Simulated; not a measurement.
# Infrared spectrum of ZnO from first principles

Zincite (ZnO) in the hexagonal space group P6₃mc, a = 3.187 Å and c = 5.152 Å. Zone-centre modes computed with LDA by finite displacements in a 3 × 3 × 2 supercell, at the computed lattice constants. Each line is drawn with a width of 8 cm⁻¹, chosen for the plot; the lines are those of transverse modes, and the longitudinal ones of polar modes lie higher.

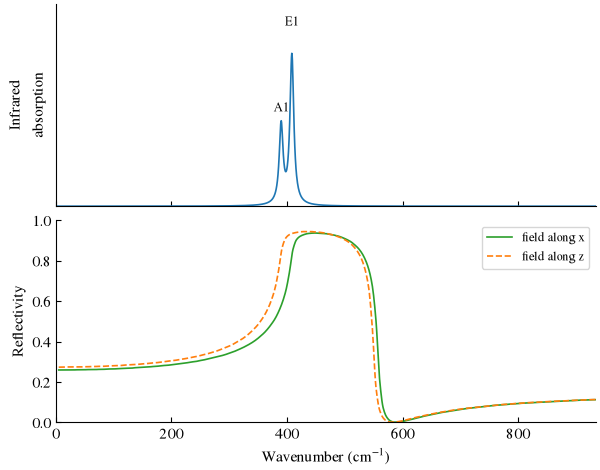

The primitive cell has four atoms, so there are 9 optical modes at the zone centre; they fall on six frequencies. In the infrared spectrum the E1 mode at 408.5 cm⁻¹ is the strongest. With the field along x more than 80 % of the light is reflected from about 405 to 535 cm⁻¹: the reststrahlen band. The reflectivity treats each mode as an oscillator whose damping is assumed to be 2 % of its frequency.

Measured cost: 11 min on 1 × NVIDIA GB200 (shared by up to 2 runs) with 18 threads of Arm Neoverse V2, shared host (finite-displacement phonons and thermal conductivity, LDA, ZnO, 4 atoms in the unit cell, k-mesh 9×9×6, cutoff 420 eV, supercell 3×3×2, third-order supercell 3×3×2, dense mesh 17×17×9).
